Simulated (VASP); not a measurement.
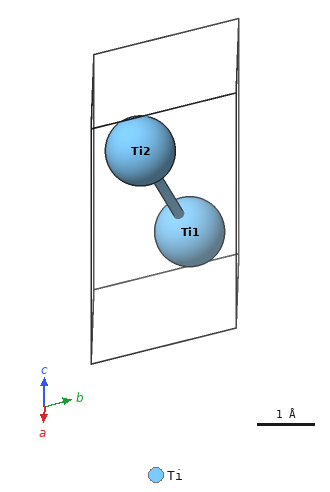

Figure 1. The starting structure (ball-and-stick view of the cell of the calculation, seen at an oblique angle; atoms are numbered from 1 in the order of the input).

**Run report: Ti, geometry relaxation (part 1 of 4)**

Ti (P6₃/mmc, 2 atoms in the cell), computed with Kohn-Sham DFT of a periodic cell, PBE, VASP PAW PBE potentials, recommended, no spin polarisation (VASP 6.6.1).

The structure derives from an entry of the Crystallography Open Database.

INCAR
```
SYSTEM = Ti
PREC = Accurate ; ENCUT = 200
EDIFF = 1E-7 ; ISMEAR = 0
SIGMA = 0.1 ; LREAL = .FALSE.
LASPH = .TRUE. ; NELM = 100
ALGO = Fast ; ISIF = 3
LWAVE = .FALSE. ; LCHARG = .FALSE.
GGA = PE ; IBRION = 2
NSW = 80 ; EDIFFG = -0.002
```

KPOINTS
```
regular mesh
0
G
  18 18 10
  0 0 0
```

POSCAR
```
Ti
1.0
    2.9500000000      0.0000000000      0.0000000000
   -1.4750000000      2.5547749400      0.0000000000
    0.0000000000      0.0000000000      4.6800000000
Ti
2
Direct
    0.3333333300      0.6666666700      0.2500000000
    0.6666666700      0.3333333300      0.7500000000
```

Machine: 1 thread of Intel Xeon @ 2.50GHz (Skylake/Cascade Lake), 64 GiB of memory available, shared host.

Run as:
```bash
cat potpaw_PBE.64/Ti_sv/POTCAR > POTCAR
mpirun -np 1 vasp_std > vasp.out
```

OSZICAR
```
N       E                     dE             d eps       ncg     rms          rms(c)
DAV:   1     0.152090122072E+03    0.15209E+03   -0.86281E+03  7560   0.104E+03
DAV:   2     0.154294192202E+01   -0.15055E+03   -0.14934E+03  7720   0.336E+02
DAV:   3    -0.174245252285E+02   -0.18967E+02   -0.18846E+02 13472   0.903E+01
DAV:   4    -0.179068829092E+02   -0.48236E+00   -0.48230E+00  7592   0.148E+01
DAV:   5    -0.179171668725E+02   -0.10284E-01   -0.10284E-01 11392   0.161E+00    0.138E+01
RMM:   6    -0.152964793665E+02    0.26207E+01   -0.73860E+00  7814   0.269E+01    0.349E+00
RMM:   7    -0.153521862477E+02   -0.55707E-01   -0.33712E+00  8324   0.123E+01    0.177E+00
RMM:   8    -0.153541328851E+02   -0.19466E-02   -0.37355E-01  8431   0.508E+00    0.102E+00
RMM:   9    -0.153753579366E+02   -0.21225E-01   -0.14532E-01 10638   0.174E+00    0.276E-01
RMM:  10    -0.153776227176E+02   -0.22648E-02   -0.38265E-02  9891   0.103E+00    0.947E-02
RMM:  11    -0.153791843109E+02   -0.15616E-02   -0.15861E-02 11204   0.490E-01    0.606E-02
RMM:  12    -0.153793778940E+02   -0.19358E-03   -0.46289E-03 10055   0.346E-01    0.349E-02
RMM:  13    -0.153797178472E+02   -0.33995E-03   -0.32938E-03 10484   0.254E-01    0.256E-02
RMM:  14    -0.153798577060E+02   -0.13986E-03   -0.15423E-03 10005   0.199E-01    0.171E-02
RMM:  15    -0.153799347020E+02   -0.76996E-04   -0.89564E-04 10209   0.139E-01    0.907E-03
RMM:  16    -0.153799989620E+02   -0.64260E-04   -0.48615E-04 10641   0.111E-01    0.469E-03
RMM:  17    -0.153800229057E+02   -0.23944E-04   -0.31959E-04 10727   0.848E-02    0.256E-03
RMM:  18    -0.153800340536E+02   -0.11148E-04   -0.16592E-04 10102   0.674E-02    0.219E-03
RMM:  19    -0.153800454544E+02   -0.11401E-04   -0.13846E-04  9807   0.553E-02    0.324E-03
RMM:  20    -0.153800507838E+02   -0.53295E-05   -0.76966E-05  9432   0.457E-02    0.332E-03
RMM:  21    -0.153800543370E+02   -0.35531E-05   -0.66235E-05  9368   0.383E-02    0.450E-03
RMM:  22    -0.153800591695E+02   -0.48325E-05   -0.38009E-05  9293   0.323E-02    0.339E-03
RMM:  23    -0.153800621329E+02   -0.29635E-05   -0.32514E-05  8772   0.266E-02    0.338E-03
RMM:  24    -0.153800642226E+02   -0.20897E-05   -0.19004E-05  8667   0.224E-02    0.329E-03
RMM:  25    -0.153800655629E+02   -0.13403E-05   -0.16398E-05  8569   0.192E-02    0.302E-03
RMM:  26    -0.153800671370E+02   -0.15741E-05   -0.98375E-06  8853   0.173E-02    0.215E-03
RMM:  27    -0.153800694724E+02   -0.23354E-05   -0.85612E-06  8719   0.147E-02    0.122E-03
RMM:  28    -0.153800708755E+02   -0.14031E-05   -0.52140E-06  8381   0.125E-02    0.606E-04
RMM:  29    -0.153800725988E+02   -0.17233E-05   -0.42312E-06  7122   0.101E-02    0.276E-04
RMM:  30    -0.153800730131E+02   -0.41429E-06   -0.27927E-06  7424   0.875E-03    0.232E-04
RMM:  31    -0.153800738600E+02   -0.84690E-06   -0.23121E-06  6606   0.740E-03    0.125E-04
RMM:  32    -0.153800742547E+02   -0.39469E-06   -0.15177E-06  6381   0.635E-03    0.873E-05
RMM:  33    -0.153800744427E+02   -0.18802E-06   -0.12582E-06  5852   0.557E-03    0.716E-05
RMM:  34    -0.153800746238E+02   -0.18112E-06   -0.81833E-07  5595   0.488E-03    0.839E-05
RMM:  35    -0.153800748729E+02   -0.24907E-06   -0.69838E-07  5370   0.436E-03    0.123E-04
RMM:  36    -0.153800749826E+02   -0.10973E-06   -0.47481E-07  5233   0.394E-03    0.138E-04
RMM:  37    -0.153800750151E+02   -0.32423E-07   -0.40019E-07  5004   0.358E-03
   1 F= -.15380075E+02 E0= -.15375369E+02  d E =-.153801E+02
       N       E                     dE             d eps       ncg     rms          rms(c)
DAV:   1    -0.153814805559E+03   -0.13843E+03   -0.43726E+03  7480   0.761E+02    0.179E+02
RMM:   2    -0.229603255136E+02    0.13085E+03   -0.31625E+02  7387   0.287E+02    0.414E+01
RMM:   3    -0.396881297199E+01    0.18992E+02   -0.62750E+01  7811   0.873E+01    0.362E+01
RMM:   4    -0.309290274188E+01    0.87591E+00   -0.37936E+01  9515   0.473E+01    0.722E+00
RMM:   5    -0.460718068640E+01   -0.15143E+01   -0.12971E+01 10099   0.312E+01    0.243E+00
RMM:   6    -0.539636504461E+01   -0.78918E+00   -0.55146E+00 11153   0.158E+01    0.352E+00
RMM:   7    -0.576133905470E+01   -0.36497E+00   -0.18055E+00 10972   0.953E+00    0.258E+00
RMM:   8    -0.619037370748E+01   -0.42903E+00   -0.11633E+00 10805   0.766E+00    0.276E+00
RMM:   9    -0.677596506688E+01   -0.58559E+00   -0.98436E-01 10891   0.844E+00    0.265E+00
RMM:  10    -0.683492153242E+01   -0.58956E-01   -0.11955E+00 11317   0.653E+00    0.120E+00
RMM:  11    -0.691626581668E+01   -0.81344E-01   -0.63855E-01 11178   0.526E+00    0.394E+00
RMM:  12    -0.694624066104E+01   -0.29975E-01   -0.25908E-01 11208   0.322E+00    0.389E+00
RMM:  13    -0.697015488961E+01   -0.23914E-01   -0.15301E-01 11053   0.244E+00    0.367E+00
RMM:  14    -0.699772078562E+01   -0.27566E-01   -0.10907E-01 10830   0.210E+00    0.334E+00
RMM:  15    -0.699615047507E+01    0.15703E-02   -0.64464E-02 10439   0.168E+00    0.375E+00
RMM:  16    -0.703029053600E+01   -0.34140E-01   -0.16221E-01 11012   0.432E+00    0.104E+00
RMM:  17    -0.703507121178E+01   -0.47807E-02   -0.97945E-02 10763   0.327E+00    0.586E-01
RMM:  18    -0.702790165958E+01    0.71696E-02   -0.62788E-02 10529   0.231E+00    0.159E+00
RMM:  19    -0.703308427531E+01   -0.51826E-02   -0.32134E-02 10882   0.103E+00    0.155E+00
RMM:  20    -0.703603533836E+01   -0.29511E-02   -0.20676E-02 11208   0.740E-01    0.148E+00
RMM:  21    -0.705091888037E+01   -0.14884E-01   -0.20716E-02 10240   0.133E+00    0.797E-01
RMM:  22    -0.705799979265E+01   -0.70809E-02   -0.31043E-02 10159   0.109E+00    0.311E-01
RMM:  23    -0.705934651329E+01   -0.13467E-02   -0.98393E-03 10629   0.458E-01    0.306E-01
RMM:  24    -0.706738042884E+01   -0.80339E-02   -0.71354E-03 10044   0.398E-01    0.370E-01
RMM:  25    -0.707202383003E+01   -0.46434E-02   -0.32150E-02 11425   0.105E+00    0.284E-01
RMM:  26    -0.707253684482E+01   -0.51301E-03   -0.73993E-03 10316   0.459E-01    0.248E-01
RMM:  27    -0.707633834512E+01   -0.38015E-02   -0.34670E-03 10282   0.366E-01    0.373E-01
RMM:  28    -0.707750304822E+01   -0.11647E-02   -0.10826E-02  9993   0.377E-01    0.254E-01
RMM:  29    -0.707850635991E+01   -0.10033E-02   -0.93986E-03 10550   0.225E-01    0.220E-01
RMM:  30    -0.707870766122E+01   -0.20130E-03   -0.18211E-03 10033   0.188E-01    0.206E-01
RMM:  31    -0.707889269675E+01   -0.18504E-03   -0.13959E-03  9796   0.177E-01    0.183E-01
RMM:  32    -0.708068667556E+01   -0.17940E-02   -0.10834E-03 10668   0.128E-01    0.186E-01
RMM:  33    -0.708120565915E+01   -0.51898E-03   -0.50594E-03  9665   0.122E-01    0.198E-01
RMM:  34    -0.708131921657E+01   -0.11356E-03   -0.12880E-03  9256   0.970E-02    0.201E-01
RMM:  35    -0.708138758267E+01   -0.68366E-04   -0.58179E-04  9990   0.117E-01    0.176E-01
RMM:  36    -0.708143726869E+01   -0.49686E-04   -0.45589E-04  9157   0.862E-02    0.167E-01
RMM:  37    -0.708149311953E+01   -0.55851E-04   -0.37516E-04 10905   0.115E-01    0.133E-01
RMM:  38    -0.708153289770E+01   -0.39778E-04   -0.30779E-04  9022   0.668E-02    0.120E-01
RMM:  39    -0.708156929195E+01   -0.36394E-04   -0.26407E-04 10479   0.945E-02    0.658E-02
RMM:  40    -0.708159673782E+01   -0.27446E-04   -0.19838E-04  9715   0.629E-02    0.475E-02
RMM:  41    -0.708161663503E+01   -0.19897E-04   -0.16082E-04  9240   0.519E-02    0.309E-02
RMM:  42    -0.708163544973E+01   -0.18815E-04   -0.13912E-04  9981   0.533E-02    0.182E-02
RMM:  43    -0.708164756328E+01   -0.12114E-04   -0.11586E-04  8211   0.392E-02    0.220E-02
RMM:  44    -0.708165914820E+01   -0.11585E-04   -0.10505E-04  9328   0.436E-02    0.137E-02
RMM:  45    -0.708166798812E+01   -0.88399E-05   -0.82945E-05  9344   0.396E-02    0.699E-03
RMM:  46    -0.708167552702E+01   -0.75389E-05   -0.80740E-05  8714   0.344E-02    0.311E-03
RMM:  47    -0.708190501154E+01   -0.22948E-03   -0.11214E-04  7580   0.275E-02    0.139E-02
RMM:  48    -0.708195440450E+01   -0.49393E-04   -0.59890E-04  6579   0.254E-02    0.158E-02
RMM:  49    -0.708196597370E+01   -0.11569E-04   -0.14617E-04  8273   0.300E-02    0.108E-02
RMM:  50    -0.708197049177E+01   -0.45181E-05   -0.65532E-05  6215   0.216E-02    0.123E-02
RMM:  51    -0.708197287899E+01   -0.23872E-05   -0.41696E-05  5841   0.179E-02    0.126E-02
RMM:  52    -0.708197446965E+01   -0.15907E-05   -0.36852E-05  6488   0.189E-02    0.149E-02
RMM:  53    -0.708197645254E+01   -0.19829E-05   -0.33045E-05  5795   0.157E-02    0.142E-02
RMM:  54    -0.708197838038E+01   -0.19278E-05   -0.30265E-05  4936   0.138E-02    0.143E-02
RMM:  55    -0.708197994148E+01   -0.15611E-05   -0.28058E-05  5237   0.136E-02    0.155E-02
RMM:  56    -0.708198133498E+01   -0.13935E-05   -0.25973E-05  4919   0.122E-02    0.159E-02
RMM:  57    -0.708198336679E+01   -0.20318E-05   -0.24656E-05  5955   0.134E-02    0.141E-02
RMM:  58    -0.708198499285E+01   -0.16261E-05   -0.22859E-05  4564   0.108E-02    0.140E-02
RMM:  59    -0.708198634421E+01   -0.13514E-05   -0.21785E-05  4412   0.990E-03    0.140E-02
RMM:  60    -0.708198752115E+01   -0.11769E-05   -0.20534E-05  4330   0.928E-03    0.142E-02
RMM:  61    -0.708198881862E+01   -0.12975E-05   -0.19702E-05  4567   0.898E-03    0.139E-02
RMM:  62    -0.708198988662E+01   -0.10680E-05   -0.18778E-05  4767   0.847E-03    0.140E-02
RMM:  63    -0.708199078394E+01   -0.89732E-06   -0.18097E-05  5021   0.795E-03    0.143E-02
RMM:  64    -0.708199173397E+01   -0.95003E-06   -0.17397E-05  3473   0.726E-03    0.144E-02
RMM:  65    -0.708199260581E+01   -0.87184E-06   -0.16828E-05  4154   0.721E-03    0.148E-02
RMM:  66    -0.708199362819E+01   -0.10224E-05   -0.16329E-05  4671   0.685E-03    0.147E-02
RMM:  67    -0.708199480924E+01   -0.11810E-05   -0.15917E-05  5142   0.702E-03    0.146E-02
RMM:  68    -0.708199604167E+01   -0.12324E-05   -0.15500E-05  5106   0.721E-03    0.149E-02
RMM:  69    -0.708199739957E+01   -0.13579E-05   -0.17427E-05  3292   0.582E-03    0.150E-02
RMM:  70    -0.708199831581E+01   -0.91624E-06   -0.16800E-05  5039   0.706E-03    0.151E-02
RMM:  71    -0.708199948056E+01   -0.11647E-05   -0.15453E-05  4587   0.558E-03    0.145E-02
RMM:  72    -0.708200074709E+01   -0.12665E-05   -0.14917E-05  4915   0.561E-03    0.143E-02
RMM:  73    -0.708200153892E+01   -0.79183E-06   -0.14767E-05  3264   0.495E-03    0.144E-02
RMM:  74    -0.708200254293E+01   -0.10040E-05   -0.14796E-05  2728   0.470E-03    0.143E-02
RMM:  75    -0.708200377425E+01   -0.12313E-05   -0.14882E-05  3806   0.478E-03    0.140E-02
RMM:  76    -0.708200525570E+01   -0.14814E-05   -0.15225E-05  4826   0.530E-03    0.136E-02
RMM:  77    -0.708200593586E+01   -0.68016E-06   -0.15587E-05  3527   0.445E-03    0.138E-02
RMM:  78    -0.708200820238E+01   -0.22665E-05   -0.16332E-05  4888   0.670E-03    0.118E-02
RMM:  79    -0.708201152767E+01   -0.33253E-05   -0.17569E-05  5834   0.107E-02    0.753E-03
RMM:  80    -0.708201444360E+01   -0.29159E-05   -0.18331E-05  4662   0.709E-03    0.630E-03
RMM:  81    -0.708201717820E+01   -0.27346E-05   -0.19932E-05  4683   0.577E-03    0.516E-03
RMM:  82    -0.708201962482E+01   -0.24466E-05   -0.21888E-05  3958   0.443E-03    0.503E-03
RMM:  83    -0.708202209637E+01   -0.24716E-05   -0.24702E-05  3222   0.405E-03    0.513E-03
RMM:  84    -0.708202501041E+01   -0.29140E-05   -0.28311E-05  2751   0.398E-03    0.529E-03
RMM:  85    -0.708202867345E+01   -0.36630E-05   -0.33471E-05  2941   0.406E-03    0.517E-03
RMM:  86    -0.708203335630E+01   -0.46828E-05   -0.40230E-05  3518   0.437E-03    0.487E-03
RMM:  87    -0.708203977258E+01   -0.64163E-05   -0.50194E-05  4893   0.582E-03    0.325E-03
RMM:  88    -0.708204845659E+01   -0.86840E-05   -0.63686E-05  4035   0.530E-03    0.205E-03
RMM:  89    -0.708205993816E+01   -0.11482E-04   -0.83955E-05  4267   0.528E-03    0.122E-03
RMM:  90    -0.708207576485E+01   -0.15827E-04   -0.11309E-04  3932   0.510E-03    0.525E-04
RMM:  91    -0.708209802667E+01   -0.22262E-04   -0.15773E-04  3261   0.467E-03    0.580E-04
RMM:  92    -0.708213047288E+01   -0.32446E-04   -0.22468E-04  2989   0.466E-03    0.984E-04
RMM:  93    -0.708217814818E+01   -0.47675E-04   -0.32834E-04  2798   0.486E-03    0.145E-03
RMM:  94    -0.708224862081E+01   -0.70473E-04   -0.48508E-04  2581   0.529E-03    0.199E-03
RMM:  95    -0.708235191855E+01   -0.10330E-03   -0.71957E-04  2650   0.583E-03    0.251E-03
RMM:  96    -0.708249923419E+01   -0.14732E-03   -0.10485E-03  2662   0.643E-03    0.298E-03
RMM:  97    -0.708269927757E+01   -0.20004E-03   -0.14473E-03  3556   0.709E-03    0.321E-03
RMM:  98    -0.708294203848E+01   -0.24276E-03   -0.17236E-03  2386   0.738E-03    0.381E-03
RMM:  99    -0.708320219027E+01   -0.26015E-03   -0.18442E-03  2185   0.767E-03    0.464E-03
RMM: 100    -0.708348108022E+01   -0.27889E-03   -0.20653E-03  2235   0.795E-03
   2 F= -.70834811E+01 E0= -.70806412E+01  d E =0.829659E+01
       N       E                     dE             d eps       ncg     rms          rms(c)
DAV:   1    -0.111785324671E+03   -0.10470E+03   -0.32734E+03  8872   0.959E+02    0.866E+01
RMM:   2    -0.195302150082E+01    0.10983E+03   -0.33283E+02  8379   0.211E+02    0.358E+01
RMM:   3    -0.398943608355E+01   -0.20364E+01   -0.18433E+02  8754   0.133E+02    0.126E+01
RMM:   4    -0.939233501612E+01   -0.54029E+01   -0.29323E+01  9117   0.420E+01    0.784E+00
RMM:   5    -0.124877512044E+02   -0.30954E+01   -0.11355E+01  9937   0.215E+01    0.589E+00
RMM:   6    -0.145161237666E+02   -0.20284E+01   -0.56244E+00  9384   0.188E+01    0.333E+00
RMM:   7    -0.148245524746E+02   -0.30843E+00   -0.36571E+00 10436   0.110E+01    0.219E+00
RMM:   8    -0.150145943484E+02   -0.19004E+00   -0.26680E+00  9588   0.986E+00    0.539E-01
RMM:   9    -0.151768081176E+02   -0.16221E+00   -0.17273E+00 10050   0.676E+00    0.393E-01
RMM:  10    -0.152991460898E+02   -0.12234E+00   -0.13123E+00 10621   0.506E+00    0.436E-01
RMM:  11    -0.153975244287E+02   -0.98378E-01   -0.10828E+00 10709   0.415E+00    0.505E-01
RMM:  12    -0.154855268096E+02   -0.88002E-01   -0.97693E-01 10786   0.354E+00    0.518E-01
RMM:  13    -0.155484466886E+02   -0.62920E-01   -0.73910E-01 10198   0.317E+00    0.461E-01
RMM:  14    -0.156061877392E+02   -0.57741E-01   -0.74560E-01  9882   0.364E+00    0.323E-01
RMM:  15    -0.156538036490E+02   -0.47616E-01   -0.55444E-01  9814   0.287E+00    0.419E-01
RMM:  16    -0.156977727765E+02   -0.43969E-01   -0.48533E-01  9727   0.224E+00    0.340E-01
RMM:  17    -0.157300623472E+02   -0.32290E-01   -0.35456E-01  9883   0.204E+00    0.307E-01
RMM:  18    -0.157627922972E+02   -0.32730E-01   -0.34881E-01  9947   0.175E+00    0.328E-01
RMM:  19    -0.157825894795E+02   -0.19797E-01   -0.22354E-01 10527   0.141E+00    0.355E-01
RMM:  20    -0.158068530476E+02   -0.24264E-01   -0.26336E-01 10259   0.126E+00    0.391E-01
RMM:  21    -0.158193084131E+02   -0.12455E-01   -0.14130E-01 10655   0.107E+00    0.409E-01
RMM:  22    -0.158326126484E+02   -0.13304E-01   -0.14750E-01 10516   0.957E-01    0.437E-01
RMM:  23    -0.158411751355E+02   -0.85625E-02   -0.99243E-02 10464   0.840E-01    0.453E-01
RMM:  24    -0.158507017238E+02   -0.95266E-02   -0.10643E-01 10092   0.772E-01    0.481E-01
RMM:  25    -0.158576803886E+02   -0.69787E-02   -0.80221E-02 10329   0.678E-01    0.491E-01
RMM:  26    -0.158663074334E+02   -0.86270E-02   -0.92046E-02 10009   0.630E-01    0.499E-01
RMM:  27    -0.158743009331E+02   -0.79935E-02   -0.85327E-02 10187   0.561E-01    0.514E-01
RMM:  28    -0.158835714179E+02   -0.92705E-02   -0.99084E-02 10042   0.537E-01    0.525E-01
RMM:  29    -0.158891339032E+02   -0.55625E-02   -0.58762E-02 10295   0.485E-01    0.525E-01
RMM:  30    -0.158942231178E+02   -0.50892E-02   -0.55790E-02  9947   0.428E-01    0.522E-01
RMM:  31    -0.158982158252E+02   -0.39927E-02   -0.45243E-02 10032   0.387E-01    0.529E-01
RMM:  32    -0.159011410006E+02   -0.29252E-02   -0.34668E-02 10068   0.355E-01    0.529E-01
RMM:  33    -0.159032513976E+02   -0.21104E-02   -0.28500E-02 10437   0.340E-01    0.531E-01
RMM:  34    -0.159051445912E+02   -0.18932E-02   -0.24807E-02  9823   0.297E-01    0.534E-01
RMM:  35    -0.159063206161E+02   -0.11760E-02   -0.18983E-02 10482   0.296E-01    0.561E-01
RMM:  36    -0.159072866092E+02   -0.96599E-03   -0.17727E-02 10420   0.282E-01    0.552E-01
RMM:  37    -0.159079159574E+02   -0.62935E-03   -0.13828E-02 10457   0.257E-01    0.550E-01
RMM:  38    -0.159083953795E+02   -0.47942E-03   -0.12999E-02 10379   0.238E-01    0.553E-01
RMM:  39    -0.159086879287E+02   -0.29255E-03   -0.10479E-02 10184   0.220E-01    0.554E-01
RMM:  40    -0.159089216831E+02   -0.23375E-03   -0.94053E-03 10382   0.213E-01    0.544E-01
RMM:  41    -0.159089931031E+02   -0.71420E-04   -0.78096E-03 11752   0.227E-01    0.522E-01
RMM:  42    -0.159089623898E+02    0.30713E-04   -0.65335E-03 10053   0.183E-01    0.520E-01
RMM:  43    -0.159087480398E+02    0.21435E-03   -0.53817E-03 10461   0.192E-01    0.543E-01
RMM:  44    -0.159084338222E+02    0.31422E-03   -0.42627E-03 11383   0.192E-01    0.566E-01
RMM:  45    -0.159079110732E+02    0.52275E-03   -0.31617E-03 11779   0.196E-01    0.599E-01
RMM:  46    -0.159072902782E+02    0.62079E-03   -0.19338E-03 10306   0.165E-01    0.613E-01
RMM:  47    -0.159064140633E+02    0.87621E-03   -0.86686E-04 10384   0.162E-01    0.636E-01
RMM:  48    -0.159054670569E+02    0.94701E-03    0.57493E-04  9240   0.144E-01    0.638E-01
RMM:  49    -0.159044760693E+02    0.99099E-03    0.15185E-03  9173   0.143E-01    0.629E-01
```

The PBE cell relaxation behind this (2 atoms in its input) took 12 min of wall time on one MPI rank of Intel Xeon Platinum 8259CL (Skylake/Cascade Lake). The machine was shared with other jobs, which can slow a run.
